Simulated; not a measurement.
## Run report: CH2BSi, single-point calculation

The run: single-point calculation of CH2BSi, multiplicity 2. Method and program: UKS r2SCAN-D4/def2-TZVPP.

The geometry comes from this level: PBE0-D4/def2-TZVP.

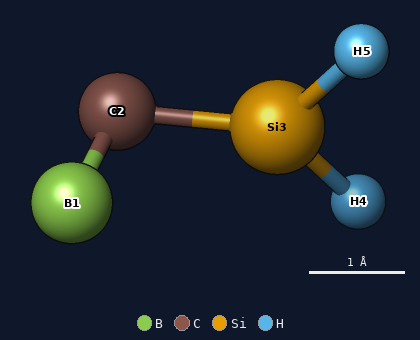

Figure 1. The structure (ball-and-stick view, seen at a tilt; atoms are numbered from 1 in the order of the input). Bond lengths as drawn: B–C 1.36 Å, C–Si 1.70 Å and H–Si 1.49 Å.

**Input file**
```yaml
crystal:
  periodic: [false, false, false]
  atoms:
    - {symbol: B, position_ang: [0.213716, -0.697859, 1.732238]}
    - {symbol: C, position_ang: [-0.586462, -0.081328, 0.816889]}
    - {symbol: Si, position_ang: [0.450996, 0.231454, -0.488313]}
    - {symbol: H, position_ang: [0.607458, -0.634507, -1.687624]}
    - {symbol: H, position_ang: [1.163906, 1.514426, -0.730148]}
basis:
  gaussian: {orbitals: def2-TZVPP}
magnetization: {spin_polarized: true, initial_magnetization: 1}
hamiltonian: {xc: r2scan, dispersion: d4}
```

Launched with:
```bash
dft run in.yaml --threads 2 --pin off --events-out ev --progress --plain --max-ram 4352MiB
```

**Output**
```
Functional definition: r2SCAN
  name "r2SCAN"
  cite "Furness, Kaplan, Ning, Perdew & Sun, J. Phys. Chem. Lett. 11, 8208 (2020) doi:10.1021/acs.jpclett.0c02405"
  cite "Furness, Kaplan, Ning, Perdew & Sun, J. Phys. Chem. Lett. 11, 9248 (2020) doi:10.1021/acs.jpclett.0c03077"
  parent r2scan
  parameter k0 = 0.174
  parameter k1 = 0.065
  parameter a1 = 4.9479
  exchange = r2scan_x(k0 = k0, k1 = k1, a1 = a1)
  correlation = r2scan_c
755 factors; their error is unknown
mean field evaluation 1: about -9604.8587 eV, gradient 4.9e1 eV
mean field evaluation 2: about -9554.3366 eV, gradient 8.1e1 eV
mean field evaluation 4: about -9616.6760 eV, gradient 7.5e0 eV
mean field evaluation 8: about -9617.0092 eV, gradient 9.3e-2 eV
mean field evaluation 16: about -9616.9922 eV, gradient 6.0e-4 eV
mean field -9616.99221885 eV, -353.4179454114 hartree, gradient 3.1e-5 eV, S^2 0.770231; 0 other end points of the search recorded, 0 dependent functions left out
reference -9616.99223373 eV, -353.4179459582 hartree; 14, 13 occupied and 118, 119 virtual orbitals, 755 factors
Total energy: -9617.01422823 eV, -353.4187542412 hartree
```

**Summary**

- outcome: converged
- total energy: −9617.0142 eV
- mean-field energy: −9616.9922 eV
- dispersion energy: −0.0220 eV
- ⟨S²⟩: 0.770
- SCF solution under orbital rotations: stable
- hardware: 2 threads of Arm Neoverse V2, 95 GiB of memory available, shared host
- wall time: 4.3 s (CPU time 8.2 s)
- peak memory: 0.24 GiB
